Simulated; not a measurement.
**NbB2 (P6/mmm): from the cell to its phonons**

Aim: the vibrations of NbB2 (P6/mmm), their spectra, and whether the structure is stable.

Method: DFT PBEsol, scalar-relativistic, plane waves, PAW.

The database entry behind the starting cell differs from later determinations by our own check (an axis about 1.2 % long against later determinations), so it need not match the best structure at ambient conditions.

**1. Starting point**

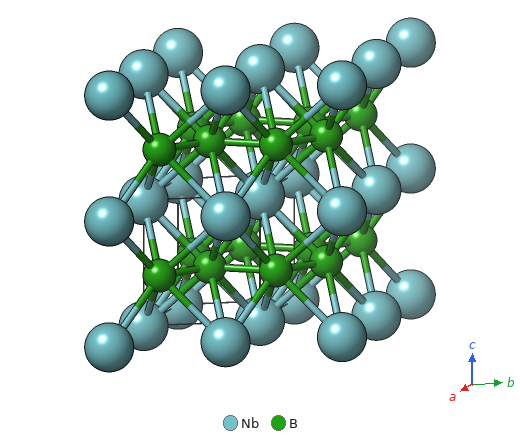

The starting structure, seen slightly off an axis (niobium teal, boron green). 2×2×2 cells are drawn. Some periodic images of atoms are drawn too.

**2. Relaxation**

The cell and atoms are relaxed, since residual forces and stress would shift the frequencies.

input.yaml reads:

```yaml
crystal:
  lattice:
    - [3.086, 0.0, 0.0]
    - [-1.543, 2.6725543961, 0.0]
    - [0.0, 0.0, 3.306]
  atoms:
    - { symbol: Nb, position: [0.0, 0.0, 0.0] }
    - { symbol: B, position: [0.3333333333, 0.6666666667, 0.5] }
    - { symbol: B, position: [0.6666666667, 0.3333333333, 0.5] }
kpoints:
  mp_grid: { grid: [18, 18, 16] }
hamiltonian:
  xc: pbesol
scf:
  occupations: { method: gaussian, width: 0.1 }
output:
  forces: true
  stress: true
  eigenvalues: true
  write_density: true
  write_potential: true
  elf: true
  volumetric_format: npy
relax:
  adjacent_minimum: "off"
  f_tol: 0.005
  max_steps: 80
  cell: { stress_tol: 0.05 }
```

Started as:

```console
$ dft run input.yaml --threads 4 --pin off --max-ram 14336MiB --backend cpu --events-out ev --progress --plain --runs-dir out
```

Numbers of over 12 decimals in the logs are rounded to 6 here.

The program printed:

```text
Engine: dft, aarch64-unknown-linux-gnu
Pseudopotentials: kind: paw
Pseudopotential: Nb, paw, valence charge 13, recommended cutoff 420 eV (normal), Nb.paw
Pseudopotential: B, paw, valence charge 3, recommended cutoff 420 eV (normal), B.paw
Functional definition: PBEsol
  exchange = pbesol_x
  correlation = pbesol_c
Crystal: 3 atoms, lattice volume = 27.266 Å³
Basis set: ecut = 420 eV, 551 PW (Γ), exchange–correlation on 48×48×48 points (8 copies of the dense FFT grid, shifted against one another)
Bands: 14, of which v1, the nominal top of the filled ones, is band 10 counted from 1 (9 counted from 0)
Symmetry: 24 space group operations
Space group: P6/mmm (ITA 191), of the structure as read, at distance tolerance 3.0e-5 Å
k-points: 333 of 5184
Non-local potential: Nb, projectors of the file, l = 0: 3, l = 1: 2, l = 2: 2, l = 3: 1
Non-local potential: B, projectors of the file, l = 0: 2, l = 1: 2, l = 2: 1
PAW form: soft (Blöchl's): semilocal exchange-correlation on the pseudo side does not see the compensation charge
PAW frozen core: Nb, regenerated for the run's functional, and the local potential with it (the file was generated under x = pbe(κ = 0.804, μ = 0.219515), c = pbe(β = 0.066725))
PAW frozen core: B, regenerated for the run's functional, and the local potential with it (the file was generated under x = pbe(κ = 0.804, μ = 0.219515), c = pbe(β = 0.066725))
PAW one-centre angular grid: Nb, 590 points (default); XC on 64 Gauss nodes
PAW one-centre angular grid: B, 110 points (default); XC on 64 Gauss nodes
Initial density: superposition of atomic densities (neutral atoms: chi_scale 0, normalization atom), corrected by the library's trained network
Initial wavefunctions: pseudopotential atomic-orbital guess
Functional: x = pbesol(κ = 0.804, μ = 0.123457), c = pbesol(β = 0.046)
SCF iter   1: F=—  HF=-4803.157385 eV  |F-HF|=—  |Δ(HF+E_count)|=         —  Δρ=4.55e-3  dr2=7.64e-3  ethr=1.77e-3  ⟨swp⟩=5.2  Hψ=24910  notcnv=0
preconditioner: auto → none  [metal: Δε(μ)=0.001 eV  Ē_g=9.451 eV  σ=0.100 eV  W_gap=0.01  n_scr=8 (ndim 8)  ℏωp=23.6 eV  f_vac=0.000  D(μ)=0.94/eV (n_scr^D=8)  sad-step TF]
SCF iter   2: F=—  HF=-4803.156157 eV  |F-HF|=—  |Δ(HF+E_count)|=   1.23e-3  Δρ=3.15e-3  dr2=4.36e-3  ethr=4.02e-5  ⟨swp⟩=1.1  Hψ=7384  notcnv=0
SCF iter   3: F=—  HF=-4803.155016 eV  |F-HF|=—  |Δ(HF+E_count)|=   1.14e-3  Δρ=7.60e-4  dr2=8.53e-5  ethr=2.30e-5  ⟨swp⟩=2.0  Hψ=6212  notcnv=0
SCF iter   4: F=—  HF=-4803.154987 eV  |F-HF|=—  |Δ(HF+E_count)|=   2.95e-5  Δρ=1.85e-4  dr2=3.28e-6  ethr=4.49e-7  ⟨swp⟩=2.0  Hψ=7679  notcnv=0
SCF iter   5: F=—  HF=-4803.154986 eV  |F-HF|=—  |Δ(HF+E_count)|=   3.18e-7  Δρ=2.90e-5  dr2=1.57e-7  ethr=1.72e-8  ⟨swp⟩=2.9  Hψ=7590  notcnv=0
SCF iter   6: F=-4803.154986 eV  HF=-4803.154986 eV  |F-HF|=8.91e-9  |Δ(HF+E_count)|=   6.22e-8  Δρ=9.42e-6  dr2=1.25e-8  ethr=5.26e-10  ⟨swp⟩=8.5  Hψ=25760  notcnv=0
SCF 1 converged in 6 iterations: F = -4803.154986 eV  dr2 = 1.25e-8
  greatest PAW one-centre occupation: 0.998 electrons in one spin orbital (limit 2), on the Nb atom at site 0 (counted from 0), in its partial waves of l = 0
relax step   1: F+E_penalty+E_count = -4803.15498635 eV  Δ(F+E_penalty+E_count) = +0.000e0 eV  max|allowed force component| = 2.776e-16 eV/Å  Δτ_max = 0.0000 Å  P = +0.461 GPa  Ω = 27.266 Å³  (6 SCF iters, dr2 threshold 1.00e-7 eV, accepted)
Crystal: 3 atoms, lattice volume = 27.260 Å³
Initial density: handed on by an earlier stage of this run
Initial wavefunctions: those handed on with the density
iter 1 solved again at ethr=8.76e-7 eV; its pass at ethr=3.10e-3 eV (dr2=1.66e-4 eV) is discarded
SCF iter   1: F=—  HF=-4803.156256 eV  |F-HF|=—  |Δ(HF+E_count)|=         —  Δρ=9.34e-4  dr2=2.31e-4  ethr=8.76e-7  ⟨swp⟩=2.4  Hψ=29450  notcnv=0
preconditioner: auto → none  [metal: Δε(μ)=0.015 eV  Ē_g=9.476 eV  σ=0.100 eV  W_gap=0.08  n_scr=8 (ndim 8)  ℏωp=23.6 eV  f_vac=0.000  D(μ)=0.97/eV (n_scr^D=8)]
SCF iter   2: F=—  HF=-4803.156188 eV  |F-HF|=—  |Δ(HF+E_count)|=   6.77e-5  Δρ=3.50e-4  dr2=2.69e-5  ethr=8.76e-7  ⟨swp⟩=2.8  Hψ=7639  notcnv=0
SCF iter   3: F=—  HF=-4803.156181 eV  |F-HF|=—  |Δ(HF+E_count)|=   6.66e-6  Δρ=6.26e-5  dr2=5.80e-7  ethr=1.42e-7  ⟨swp⟩=2.3  Hψ=6054  notcnv=0
iter 4 did not close the SCF: its close was put off for the readings that it lacked (scf_convergence_deferred on its scf_iter line)
SCF iter   4: F=-4803.156181 eV  HF=-4803.156181 eV  |F-HF|=1.91e-9  |Δ(HF+E_count)|=   7.11e-8  Δρ=8.98e-6  dr2=6.70e-9  ethr=3.05e-9  ⟨swp⟩=2.4  Hψ=6228  notcnv=0
iter 5 did not close the SCF: its close was put off for the readings that it lacked (scf_convergence_deferred on its scf_iter line)
SCF iter   5: F=-4803.156181 eV  HF=-4803.156181 eV  |F-HF|=0.00e0  |Δ(HF+E_count)|=   2.72e-9  Δρ=6.09e-7  dr2=3.18e-11  ethr=3.53e-11  ⟨swp⟩=2.2  Hψ=7185  notcnv=0
SCF iter   6: F=-4803.156181 eV  HF=-4803.156181 eV  |F-HF|=0.00e0  |Δ(HF+E_count)|=  7.28e-12  Δρ=1.14e-7  dr2=1.47e-12  ethr=1.00e-12  ⟨swp⟩=4.2  Hψ=19751  notcnv=0
SCF 2 converged in 6 iterations: F = -4803.156181 eV  dr2 = 1.47e-12
relax step   2: F+E_penalty+E_count = -4803.15618130 eV  Δ(F+E_penalty+E_count) = -1.195e-3 eV  max|allowed force component| = 7.463e-16 eV/Å  Δτ_max = 0.0000 Å  P = +0.384 GPa  Ω = 27.260 Å³  energy of the carried Pulay correction = -5.434e-6 eV  (6 SCF iters, dr2 threshold 3.00e-7 eV, accepted)
Crystal: 3 atoms, lattice volume = 27.293 Å³
iter 1 solved again at ethr=1.84e-7 eV; its pass at ethr=3.10e-3 eV (dr2=3.50e-5 eV) is discarded
SCF iter   1: F=—  HF=-4803.156188 eV  |F-HF|=—  |Δ(HF+E_count)|=         —  Δρ=2.58e-4  dr2=3.41e-5  ethr=1.84e-7  ⟨swp⟩=1.0  Hψ=24827  notcnv=0
preconditioner: auto → none  [metal: Δε(μ)=0.005 eV  Ē_g=9.467 eV  σ=0.100 eV  W_gap=0.03  n_scr=8 (ndim 8)  ℏωp=23.6 eV  f_vac=0.000  D(μ)=0.97/eV (n_scr^D=8)]
SCF iter   2: F=—  HF=-4803.156183 eV  |F-HF|=—  |Δ(HF+E_count)|=   4.90e-6  Δρ=1.03e-4  dr2=5.08e-6  ethr=1.80e-7  ⟨swp⟩=1.3  Hψ=5025  notcnv=0
iter 3 did not close the SCF: its close was put off for the readings that it lacked (scf_convergence_deferred on its scf_iter line)
SCF iter   3: F=-4803.156182 eV  HF=-4803.156182 eV  |F-HF|=8.36e-9  |Δ(HF+E_count)|=   1.41e-6  Δρ=1.05e-5  dr2=1.99e-8  ethr=2.67e-8  ⟨swp⟩=2.1  Hψ=6001  notcnv=0
iter 4 did not close the SCF: its close was put off for the readings that it lacked (scf_convergence_deferred on its scf_iter line)
SCF iter   4: F=-4803.156182 eV  HF=-4803.156182 eV  |F-HF|=1.46e-10  |Δ(HF+E_count)|=   1.98e-9  Δρ=2.17e-6  dr2=6.56e-10  ethr=1.05e-10  ⟨swp⟩=2.4  Hψ=7088  notcnv=0
iter 5 did not close the SCF: its close was put off for the readings that it lacked (scf_convergence_deferred on its scf_iter line)
SCF iter   5: F=-4803.156182 eV  HF=-4803.156182 eV  |F-HF|=4.55e-12  |Δ(HF+E_count)|=  4.55e-12  Δρ=3.52e-7  dr2=1.60e-11  ethr=3.45e-12  ⟨swp⟩=2.7  Hψ=7724  notcnv=0
SCF iter   6: F=-4803.156182 eV  HF=-4803.156182 eV  |F-HF|=9.09e-13  |Δ(HF+E_count)|=    0.00e0  Δρ=5.49e-8  dr2=2.00e-13  ethr=1.00e-12  ⟨swp⟩=4.0  Hψ=18383  notcnv=0
SCF 3 converged in 6 iterations: F = -4803.156182 eV  dr2 = 2.00e-13
relax step   3: F+E_penalty+E_count = -4803.15618167 eV  Δ(F+E_penalty+E_count) = -3.689e-7 eV  max|allowed force component| = 2.776e-16 eV/Å  Δτ_max = 0.0000 Å  P = +0.007 GPa  Ω = 27.293 Å³  energy of the carried Pulay correction = -4.633e-5 eV  (6 SCF iters, dr2 threshold 3.00e-7 eV, accepted)
Initial wavefunctions: pseudopotential atomic-orbital guess (no wavefunctions were taken with the density)
iter 1 solved again at ethr=3.92e-8 eV; its pass at ethr=3.10e-3 eV (dr2=7.45e-6 eV) is discarded
SCF iter   1: F=—  HF=-4803.156229 eV  |F-HF|=—  |Δ(HF+E_count)|=         —  Δρ=1.66e-5  dr2=7.38e-9  ethr=3.92e-8  ⟨swp⟩=3.0  Hψ=36857  notcnv=0
preconditioner: auto → none  [metal: Δε(μ)=0.005 eV  Ē_g=9.469 eV  σ=0.100 eV  W_gap=0.03  n_scr=8 (ndim 8)  ℏωp=23.6 eV  f_vac=0.000  D(μ)=0.97/eV (n_scr^D=8)]
SCF iter   2: F=—  HF=-4803.156232 eV  |F-HF|=—  |Δ(HF+E_count)|=   2.59e-6  Δρ=8.32e-6  dr2=1.86e-9  ethr=3.88e-11  ⟨swp⟩=2.1  Hψ=7256  notcnv=0
SCF iter   3: F=—  HF=-4803.156232 eV  |F-HF|=—  |Δ(HF+E_count)|=   4.30e-9  Δρ=3.81e-7  dr2=5.04e-11  ethr=9.82e-12  ⟨swp⟩=2.0  Hψ=6486  notcnv=0
iter 4 did not close the SCF: its close was put off for the readings that it lacked (scf_convergence_deferred on its scf_iter line)
SCF iter   4: F=-4803.156232 eV  HF=-4803.156232 eV  |F-HF|=4.55e-12  |Δ(HF+E_count)|=  1.00e-11  Δρ=1.03e-7  dr2=3.03e-12  ethr=1.00e-12  ⟨swp⟩=1.0  Hψ=4663  notcnv=0
iter 5 did not close the SCF: its close was put off for the readings that it lacked (scf_convergence_deferred on its scf_iter line)
SCF iter   5: F=-4803.156232 eV  HF=-4803.156232 eV  |F-HF|=9.09e-13  |Δ(HF+E_count)|=  1.82e-12  Δρ=2.45e-8  dr2=2.00e-13  ethr=1.00e-12  ⟨swp⟩=1.0  Hψ=4662  notcnv=0
iter 6 did not close the SCF: its close was put off for the readings that it lacked (scf_convergence_deferred on its scf_iter line)
SCF iter   6: F=-4803.156232 eV  HF=-4803.156232 eV  |F-HF|=9.09e-13  |Δ(HF+E_count)|=  9.09e-13  Δρ=4.62e-9  dr2=6.81e-15  ethr=1.00e-12  ⟨swp⟩=1.0  Hψ=4662  notcnv=0
iter 7 did not close the SCF: its close was put off for the readings that it lacked (scf_convergence_deferred on its scf_iter line)
SCF iter   7: F=-4803.156232 eV  HF=-4803.156232 eV  |F-HF|=0.00e0  |Δ(HF+E_count)|=  9.09e-13  Δρ=2.18e-9  dr2=1.81e-15  ethr=1.00e-12  ⟨swp⟩=1.0  Hψ=4662  notcnv=0
SCF iter   8: F=-4803.156232 eV  HF=-4803.156232 eV  |F-HF|=9.09e-13  |Δ(HF+E_count)|=  9.09e-13  Δρ=9.58e-11  dr2=1.47e-18  ethr=1.00e-12  ⟨swp⟩=2.0  Hψ=11987  notcnv=0
SCF 4 converged in 8 iterations: F = -4803.156232 eV  dr2 = 1.47e-18
relax step   4: F+E_penalty+E_count = -4803.15623173 eV  Δ(F+E_penalty+E_count) = -5.006e-5 eV  max|allowed force component| = 3.269e-16 eV/Å  Δτ_max = 0.0000 Å  P = +0.008 GPa  Ω = 27.293 Å³  stress off target by 1.41e-2 GPa  SCF on the basis re-selected at this cell (its energy is not comparable with the rows above)  (8 SCF iters)
basis re-selected at this cell: Δ(F+E_penalty+E_count) = -5.006e-5 eV, ΔP = +0.001 GPa vs the last step (what re-selecting the basis moved, of the pressure what is left beyond the Pulay correction that the steps carried, after the strain that the cell walked since its last selection, with what the two solves' SCF thresholds leave and, on support functions, any second-order correction that the steps lacked; it is no m [...]
SCF converged after 8 iterations
Free energy (F): -4803.156232 eV
Harris-Foulkes:  -4803.156232 eV  (|F-HF|=9.09e-13)
Internal energy: -4803.151393 eV  (E = F + TS)
E sigma→0 (E₀):  -4803.153812 eV
Entropy (-TS):   -0.004839 eV (-1.613 meV/atom)
Fermi energy:    18.685031 eV
--- Per-component energies (eV) ---
  E_band       = -15.381479
  E_kinetic    = 498.620564
  E_local      = -700.890798  (includes V_loc(G=0)·N_el)
  E_nonlocal   = 142.388238
  E_hartree    = 225.674276
  E_xc         = -241.731189
  E_vxc        = -293.049730  (∫ρ·V_xc dr)
  E_paw        = -3168.502481  (= ΣΔE_a)
  E_vpaw       = -113.798309  (= ΣTr[D̂ρ^β])
  E_aug_tail   = 0.000004  (compensation charges beyond the density's cutoff)
  E_ewald      = -1558.928138
  E_core_change = 0.218131  (= ΣΔE_core)
  E_smearing   = -0.004839  (= −TS)
  E_closure    = 0.000000  (closes the sum)
  Σ components = -4803.156232   (vs F -4803.156232, Δ=0.00e0)
--- Forces (eV/Å), atoms counted from 1 ---
  atom   1  Nb     0.00000000     0.00000000     0.00000000
  atom   2  B     -0.00000000     0.00000000    -0.00000000
  atom   3  B      0.00000000    -0.00000000     0.00000000
  max |Σ_I F_I| component: 7.40e-17 eV/Å
--- Stress (GPa, compression-positive) ---
        0.014122      -0.000000      -0.000000
       -0.000000       0.014122      -0.000000
       -0.000000      -0.000000      -0.005174
  P = ⅓ Tr σ = 0.0077 GPa (0.077 kbar)
--- Band table (eV; the first three rows and the last of 333) ---
  k-point 0: bands = [... 6 lower, 14.2371, 14.2945, 15.5494, 19.9242, 19.9242, 21.8837, 21.8837, 22.9072]
  k-point 1: bands = [... 6 lower, 14.2819, 14.2819, 15.7995, 19.6435, 19.6435, 21.7374, 21.7374, 22.9604]
  k-point 2: bands = [... 6 lower, 14.4160, 14.4160, 16.2998, 19.0535, 19.0535, 21.3296, 21.3296, 22.9479]
  k-point 332: bands = [... 6 lower, 12.4718, 14.2820, 14.2820, 20.9489, 23.3837, 23.3837, 23.8058, 23.8058]
--- Relaxed structure (3 steps of the walk, 3 accepted, 1 SCFs on fresh bases) ---
  F+E_penalty+E_count = -4803.15623173 eV   max|allowed force component| = 3.269e-16 eV/Å   (the final SCF, on the basis selected at the relaxed cell)
  cell:  # Å, volume = 27.2934 Å³
    - [3.095462, 0, 0]
    - [-1.547731, 2.680749, -1.0136389701633703e-19]
    - [0, -1.253890450373468e-19, 3.289087]
  atoms:
    - { symbol: Nb, position: [0, 0, 0.0] }
    - { symbol: B, position: [0.333333, 0.666667, 0.5] }
    - { symbol: B, position: [0.666667, 0.333333, 0.5] }
```

The job ended after 7 s (4 threads of Arm Neoverse V2, shared host; peak memory 0.43 GiB).

Step by step:

```
step  energy less that of the first step (eV)  largest force component (eV/Å)  pressure (GPa)  volume (Å³)
   1                                   0.0000                          0.0000            0.46        27.27
   2                                  -0.0012                          0.0000            0.38        27.26
   3                                  -0.0012                          0.0000            0.01        27.29
  4*                                  -0.0012                          0.0000            0.01        27.29
```

Relaxation steps marked * repeat the geometry before them on a plane-wave basis chosen anew for their cell, so energy and pressure can jump there.

Forces are held to the 24 operations that the run works with; a distortion that breaks them can't arise in this run.

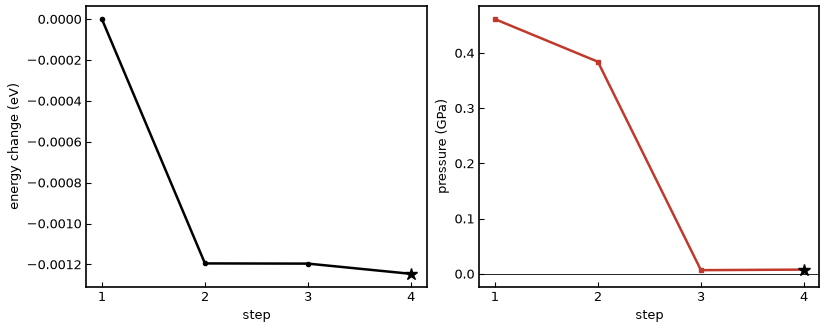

Energy and pressure along the relaxation. Stars mark steps on a basis chosen anew.

```
conventional cell, symmetrised  before  after  change
                         a (Å)   3.086  3.095  +0.3 %
                         b (Å)   3.086  3.095  +0.3 %
                         c (Å)   3.306  3.289  -0.5 %
              volume (Å³/atom)    9.09   9.10  +0.1 %
```

The relaxed structure:

```xyz
3
Lattice="3.0955 0.0000 0.0000 -1.5477 2.6807 0.0000 0.0000 0.0000 3.2891" Properties=species:S:1:pos:R:3 pbc="T T T"
Nb    0.0000    0.0000    0.0000
B     0.0000    1.7872    1.6445
B     1.5477    0.8936    1.6445
```

This step gave:

```yaml
pressure: 0.007690 GPa
volume_per_atom: 9.098 Å³
gap_on_the_k_mesh: 0 eV
```

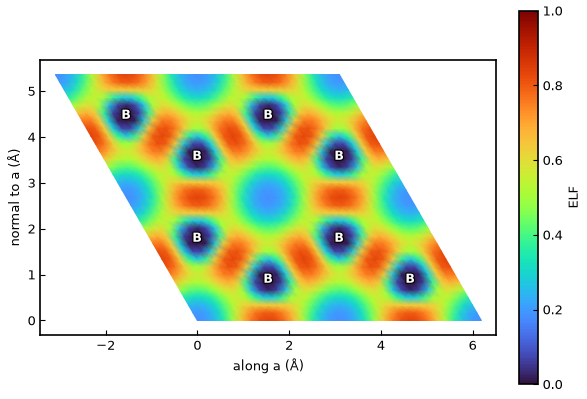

ELF in the ab plane at fractional z = 0.500, with atoms of B within 0.2 Å of it. It is the smooth field of the valence electrons, not physical close to the nuclei.

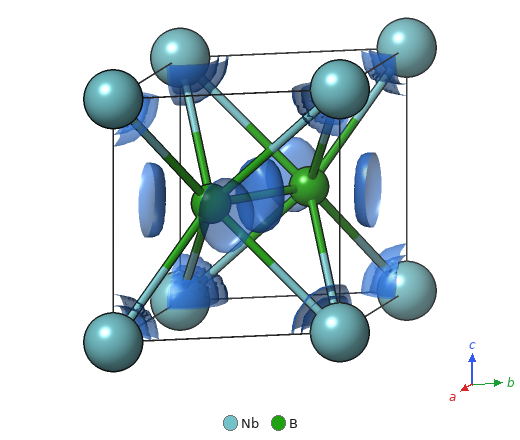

Surface of ELF = 0.76.

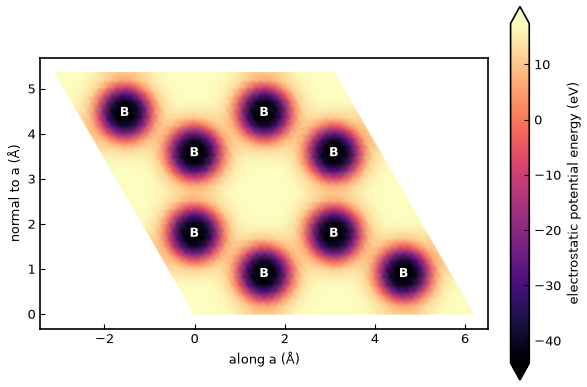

Electrostatic potential energy in the ab plane at fractional z = 0.500, with atoms of B within 0.2 Å of it. With pseudopotentials it is smooth inside the atoms' cores, unlike the true potential.

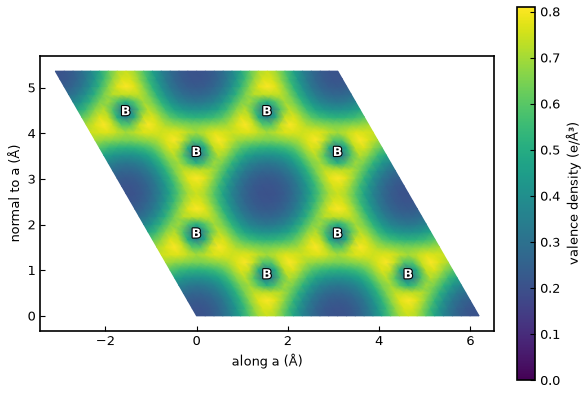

Valence density in the ab plane at fractional z = 0.500, with atoms of B within 0.2 Å of it. It is the smooth field of the valence electrons, not physical close to the nuclei.

In this step the volume went from 9.09 to 9.10 Å³/atom.

(Part 1 of 3 ends here.)

[Logs are printed without paths, hosts, clocks, repeated set-up lines and the standing remarks that a program may print on its own settings, such as how far it seeks lower states.]

[Hosts, paths, dates, database ids (printed as entryN), source tags and the programs' standing remarks are cut or masked in the printed files.]
